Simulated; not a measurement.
# H₇NPSbSi: one molecule under many settings

How do the results and run time of H₇NPSbSi respond when the settings are drawn wide?

Program: an electronic-structure code, Gaussian basis. Level of theory: the settings change from run to run. These are calculated values, not measurements.

## 1. The relaxed structure

The structure was relaxed beforehand with PBE0-D4 in a triple-zeta def2 set. Sb takes a core potential in def2 sets; no spin-orbit term is included.

SMILES `[SiH3]P[NH][SbH2]`, 11 atoms, charge 0, spin multiplicity 1.

Atoms are counted from 1 here; the program's logs count them from 0.

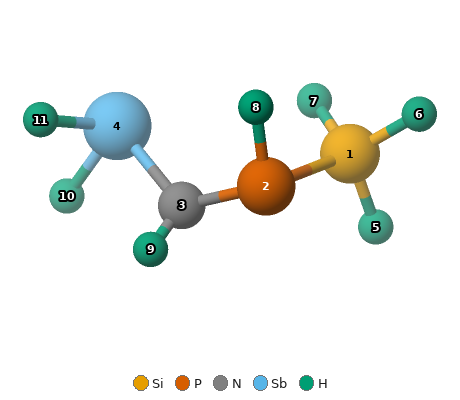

The structure; silicon amber, phosphorus orange, nitrogen grey, antimony blue, hydrogen teal; atoms are numbered from 1 in the order of the file.

## 2. r2SCAN50/STO-3G

Set apart from the defaults: charge +1, multiplicity 2, relativity set to none, high accuracy.

in.yaml

```yaml
crystal:
  periodic: [false, false, false]
  atoms:
    - {symbol: Si, position_ang: [-0.805874, 1.893490, 0.083350]}
    - {symbol: P, position_ang: [0.966251, 0.727899, 0.848824]}
    - {symbol: N, position_ang: [1.010225, -0.594888, -0.228440]}
    - {symbol: Sb, position_ang: [-0.406456, -2.051914, -0.403178]}
    - {symbol: H, position_ang: [-0.396164, 2.627310, -1.142359]}
    - {symbol: H, position_ang: [-1.208027, 2.867436, 1.134494]}
    - {symbol: H, position_ang: [-1.973185, 1.032065, -0.257310]}
    - {symbol: H, position_ang: [0.277474, 0.212197, 1.990476]}
    - {symbol: H, position_ang: [1.955862, -0.888697, -0.422941]}
    - {symbol: H, position_ang: [0.138227, -2.586144, -1.938742]}
    - {symbol: H, position_ang: [0.507165, -3.295754, 0.356227]}
basis:
  gaussian: {orbitals: STO-3G}
total_charge: 1
magnetization: {spin_polarized: true, initial_magnetization: 1}
hamiltonian: {xc: {name: r2SCAN50}, pseudopotentials: {relativity: none}}
accuracy: high
output: {forces: true}
```

Launch:

```
> dft run in.yaml --threads 4 --pin off --events-out ev --progress --plain --max-ram 10444MiB
```

Output:

```text
Functional definition: r2SCAN50
  name "r2SCAN50"
  cite "Bursch, Neugebauer, Ehlert & Grimme, J. Chem. Phys. 156, 134105 (2022) doi:10.1063/5.0086040"
  cite "Furness, Kaplan, Ning, Perdew & Sun, J. Phys. Chem. Lett. 11, 8208 (2020) doi:10.1021/acs.jpclett.0c02405"
  cite "Furness, Kaplan, Ning, Perdew & Sun, J. Phys. Chem. Lett. 11, 9248 (2020) doi:10.1021/acs.jpclett.0c03077"
  parent r2scan
  parameter a = 0.5
  parameter k0 = 0.174
  parameter k1 = 0.065
  parameter a1 = 4.9479
  exchange = (1 - a)*r2scan_x(k0 = k0, k1 = k1, a1 = a1) + a*exact_x
  correlation = r2scan_c
974 factors; integrals over basis functions are off by at most 6.9e-9 eV
mean field evaluation 1: about -188718.9971 eV, gradient 2.1e1 eV
mean field evaluation 2: about -188714.7711 eV, gradient 3.6e1 eV
mean field evaluation 4: about -188722.1539 eV, gradient 1.2e0 eV
mean field evaluation 8: about -188722.2329 eV, gradient 6.5e-1 eV
mean field evaluation 16: about -188722.3004 eV, gradient 1.0e-2 eV
mean field evaluation 32: about -188722.3004 eV, gradient 2.9e-7 eV
mean field -188722.30037201 eV, -6935.4166181017 hartree, gradient 9.8e-8 eV, S^2 0.759917; 2 other end points of the search recorded, 0 dependent functions left out
the calculation of the forces begins
reference -188722.30037274 eV, -6935.4166181284 hartree; 47, 46 occupied and 10, 11 virtual orbitals, 974 factors
Total energy: -188722.30037274 eV, -6935.4166181284 hartree
Atom 0 at    -0.805874     1.893490     0.083350 Å, force    -1.367627     1.368512    -0.907187 eV/Å
Atom 1 at     0.966251     0.727899     0.848824 Å, force     0.413782     3.028392     2.037031 eV/Å
Atom 2 at     1.010225    -0.594888    -0.228440 Å, force    -1.687157    -1.785044     0.859009 eV/Å
Atom 3 at    -0.406456    -2.051914    -0.403178 Å, force    -0.374880    -2.333757    -0.783291 eV/Å
Atom 4 at    -0.396164     2.627310    -1.142359 Å, force    -0.172619    -0.824440     1.209110 eV/Å
Atom 5 at    -1.208027     2.867436     1.134494 Å, force     0.659883    -1.114577    -0.835989 eV/Å
Atom 6 at    -1.973185     1.032065    -0.257310 Å, force     1.367663     0.475029     0.470636 eV/Å
Atom 7 at     0.277474     0.212197     1.990476 Å, force    -0.208859    -0.523427    -1.270743 eV/Å
Atom 8 at     1.955862    -0.888697    -0.422941 Å, force     1.983134     0.113461    -1.364132 eV/Å
Atom 9 at     0.138227    -2.586144    -1.938742 Å, force    -0.238377     0.569888     0.873511 eV/Å
Atom 10 at     0.507165    -3.295754     0.356227 Å, force    -0.374942     1.025965    -0.287956 eV/Å
Dipole moment:     0.594758     0.124872     0.062606 e Å
```

It took 7 s on 4 threads of Intel Xeon 6975P-C, shared host.

Largest force 3.673 eV/Å, ⟨S²⟩ 0.760.

## 3. SVWN5/x2c-TZVPPall

in.yaml, as its differences from that of step 2:

```diff
@@ -15,7 +15,4 @@
 basis:
-  gaussian: {orbitals: STO-3G}
-total_charge: 1
-magnetization: {spin_polarized: true, initial_magnetization: 1}
-hamiltonian: {xc: {name: r2SCAN50}, pseudopotentials: {relativity: none}}
-accuracy: high
+  gaussian: {orbitals: x2c-TZVPPall}
+hamiltonian: {xc: {name: SVWN5}}
 output: {forces: true}
```

Launched as before.

Output:

```text
Functional definition: SVWN5
  name "SVWN5"
  cite "Dirac, Proc. Camb. Phil. Soc. 26, 376 (1930) doi:10.1017/S0305004100016108"
  cite "Slater, Phys. Rev. 81, 385 (1951) doi:10.1103/PhysRev.81.385"
  cite "Vosko, Wilk & Nusair, Can. J. Phys. 58, 1200 (1980) doi:10.1139/p80-159"
  exchange = slater_x
  correlation = vwn5_c
1647 factors; their error is unknown
mean field evaluation 1: about -194907.9378 eV, gradient 7.2e1 eV
mean field evaluation 2: about -194822.5432 eV, gradient 1.6e2 eV
mean field evaluation 4: about -194917.7164 eV, gradient 1.7e1 eV
mean field evaluation 8: about -194918.3466 eV, gradient 2.1e-1 eV
mean field evaluation 16: about -194918.3229 eV, gradient 5.3e-3 eV
mean field -194918.32294639 eV, -7163.1162478953 hartree, gradient 1.8e-5 eV, S^2 0.000000; 0 other end points of the search recorded, 0 dependent functions left out
the calculation of the forces begins
reference -194918.32299037 eV, -7163.1162495115 hartree; 47, 47 occupied and 226, 226 virtual orbitals, 1647 factors
Total energy: -194918.32299037 eV, -7163.1162495115 hartree
Relativity: scalar
Atom 0 at    -0.805874     1.893490     0.083350 Å, force     0.196017    -0.199147     0.092731 eV/Å
Atom 1 at     0.966251     0.727899     0.848824 Å, force     0.063554     0.063285    -0.304574 eV/Å
Atom 2 at     1.010225    -0.594888    -0.228440 Å, force    -0.417585     0.196511     0.177311 eV/Å
Atom 3 at    -0.406456    -2.051914    -0.403178 Å, force    -0.139570     0.218523     0.074614 eV/Å
Atom 4 at    -0.396164     2.627310    -1.142359 Å, force     0.048697     0.066729    -0.106934 eV/Å
Atom 5 at    -1.208027     2.867436     1.134494 Å, force    -0.034268     0.091603     0.100151 eV/Å
Atom 6 at    -1.973185     1.032065    -0.257310 Å, force    -0.116604    -0.104140    -0.037116 eV/Å
Atom 7 at     0.277474     0.212197     1.990476 Å, force    -0.147060    -0.083133     0.163135 eV/Å
Atom 8 at     1.955862    -0.888697    -0.422941 Å, force     0.416378    -0.135769    -0.108074 eV/Å
Atom 9 at     0.138227    -2.586144    -1.938742 Å, force     0.055469    -0.045286    -0.069136 eV/Å
Atom 10 at     0.507165    -3.295754     0.356227 Å, force     0.074973    -0.069175     0.017891 eV/Å
Dipole moment:    -0.028002    -0.281971    -0.038834 e Å
```

Run time: 1.9 s. Hardware: 4 threads of Intel Xeon 6975P-C, shared host.

Largest force 0.494 eV/Å, dipole 1.37 D.

## 4. r2SCANh/x2c-TZVPPall

This run has a point charge of -1.00 e beside it, the search for lower states set to off.

in.yaml, as its differences from that of step 3:

```diff
@@ -15,4 +15,5 @@
 basis:
-  gaussian: {orbitals: x2c-TZVPPall}
-hamiltonian: {xc: {name: SVWN5}}
+  gaussian: {orbitals: x2c-TZVPPall, point_charges: [{charge: -1.00, position_ang: [6.435, -0.872, -0.357]}]}
+hamiltonian: {xc: {name: r2SCANh}}
+scf: {lower_state_search: off}
 output: {forces: true}
```

Launched as before.

Output:

```text
Functional definition: r2SCANh
  name "r2SCANh"
  cite "Bursch, Neugebauer, Ehlert & Grimme, J. Chem. Phys. 156, 134105 (2022) doi:10.1063/5.0086040"
  cite "Furness, Kaplan, Ning, Perdew & Sun, J. Phys. Chem. Lett. 11, 8208 (2020) doi:10.1021/acs.jpclett.0c02405"
  cite "Furness, Kaplan, Ning, Perdew & Sun, J. Phys. Chem. Lett. 11, 9248 (2020) doi:10.1021/acs.jpclett.0c03077"
  parent r2scan
  parameter a = 0.1
  parameter k0 = 0.174
  parameter k1 = 0.065
  parameter a1 = 4.9479
  exchange = (1 - a)*r2scan_x(k0 = k0, k1 = k1, a1 = a1) + a*exact_x
  correlation = r2scan_c
these checks for a lower state are left out or cut short: stability, starts, cluster_reference, orbital_swaps, neighbouring_geometries, increment
1697 factors; their error is unknown
mean field evaluation 1: about -195156.6989 eV, gradient 5.7e1 eV
mean field evaluation 2: about -195125.6753 eV, gradient 1.2e2 eV
mean field evaluation 4: about -195162.9126 eV, gradient 6.8e0 eV
mean field evaluation 8: about -195163.0289 eV, gradient 1.7e-1 eV
mean field evaluation 16: about -195163.2010 eV, gradient 2.4e-4 eV
mean field -195163.20100558 eV, -7172.1153505862 hartree, gradient 7.8e-6 eV, S^2 0.000000; 0 other end points of the search recorded, 0 dependent functions left out
the calculation of the forces begins
reference -195163.20101805 eV, -7172.1153510444 hartree; 47, 47 occupied and 226, 226 virtual orbitals, 1697 factors
Total energy: -195163.20101805 eV, -7172.1153510444 hartree
Relativity: scalar
Atom 0 at    -0.805874     1.893490     0.083350 Å, force     0.093385    -0.118854     0.024205 eV/Å
Atom 1 at     0.966251     0.727899     0.848824 Å, force     0.072918    -0.032358    -0.012727 eV/Å
Atom 2 at     1.010225    -0.594888    -0.228440 Å, force    -0.120177     0.054714     0.022199 eV/Å
Atom 3 at    -0.406456    -2.051914    -0.403178 Å, force     0.170858     0.014218     0.007685 eV/Å
Atom 4 at    -0.396164     2.627310    -1.142359 Å, force    -0.065821    -0.007432     0.052053 eV/Å
Atom 5 at    -1.208027     2.867436     1.134494 Å, force    -0.036308    -0.000389    -0.053503 eV/Å
Atom 6 at    -1.973185     1.032065    -0.257310 Å, force    -0.029684     0.095220    -0.013934 eV/Å
Atom 7 at     0.277474     0.212197     1.990476 Å, force    -0.049255     0.022111    -0.013125 eV/Å
Atom 8 at     1.955862    -0.888697    -0.422941 Å, force     0.100598     0.003306    -0.000003 eV/Å
Atom 9 at     0.138227    -2.586144    -1.938742 Å, force    -0.023635    -0.014005     0.019662 eV/Å
Atom 10 at     0.507165    -3.295754     0.356227 Å, force    -0.039900     0.005783    -0.023295 eV/Å
Dipole moment:     0.246562    -0.325133    -0.046601 e Å
Checks for a lower state left out: stability, starts, cluster_reference, orbital_swaps, neighbouring_geometries, increment
```

It took 5.5 s on 4 threads of Intel Xeon 6975P-C, shared host; peak memory 1 GiB.

Largest force 0.172 eV/Å, dipole 1.97 D.

## 5. CCSD/def2-mTZVP

Set apart from the defaults: the search for lower states set to light.

in.yaml, as its differences from that of step 4:

```diff
@@ -15,5 +15,5 @@
 basis:
-  gaussian: {orbitals: x2c-TZVPPall, point_charges: [{charge: -1.00, position_ang: [6.435, -0.872, -0.357]}]}
-hamiltonian: {xc: {name: r2SCANh}}
-scf: {lower_state_search: off}
-output: {forces: true}
+  gaussian: {orbitals: def2-mTZVP}
+hamiltonian: {xc: {name: HF}}
+correlation: {method: ccsd}
+scf: {lower_state_search: light}
```

The command is unchanged.

Output:

```text
Functional definition: HF
  name "HF"
  cite "Fock, Z. Phys. 61, 126 (1930) doi:10.1007/BF01340294"
  parent pbe
  exchange = exact_x
  correlation = 0
1179 factors; integrals over basis functions are off by at most 1.1e-3 eV
mean field evaluation 1: about -25233.6419 eV, gradient 3.2e1 eV
mean field evaluation 2: about -25233.8076 eV, gradient 3.3e1 eV
mean field evaluation 4: about -25236.7560 eV, gradient 4.1e0 eV
mean field evaluation 8: about -25236.8347 eV, gradient 1.9e-1 eV
mean field evaluation 16: about -25235.5742 eV, gradient 2.1e1 eV
mean field -25236.83501152 eV, -927.4365805323 hartree, gradient 2.9e-6 eV, S^2 0.000000; 0 other end points of the search recorded, 0 dependent functions left out
15 core orbitals not correlated: weight in the atoms' cores, before any rotation towards them, 1.000 or more for the frozen orbitals, at most 0.000 for the correlated occupied ones
reference -25236.83501152 eV, -927.4365805323 hartree; 18, 18 occupied and 87, 87 virtual orbitals, 1179 factors
second order -13.96126317 eV of doubles, -0.00000000 eV of singles
cycle   1  -14.77837039 eV  change   -8.2e-1 eV  update   1.1e-1
cycle   2  -15.40633769 eV  change   -6.3e-1 eV  update   3.9e-2
cycle   3  -15.51235620 eV  change   -1.1e-1 eV  update   1.7e-2
cycle   4  -15.50591209 eV  change    6.4e-3 eV  update   4.7e-3
cycle   5  -15.50624991 eV  change   -3.4e-4 eV  update   1.9e-3
cycle   6  -15.50605590 eV  change    1.9e-4 eV  update   6.2e-4
cycle   7  -15.50580341 eV  change    2.5e-4 eV  update   2.4e-4
cycle   8  -15.50586231 eV  change   -5.9e-5 eV  update   9.5e-5
cycle   9  -15.50588182 eV  change   -2.0e-5 eV  update   3.5e-5
Total energy: -25252.34089334 eV, -928.0064111789 hartree
```

Wall time 3.2 s (4 threads of Intel Xeon 6975P-C, shared host); peak memory 0.67 GiB.

T1 0.014.

(Continued in part 2 of 2.)
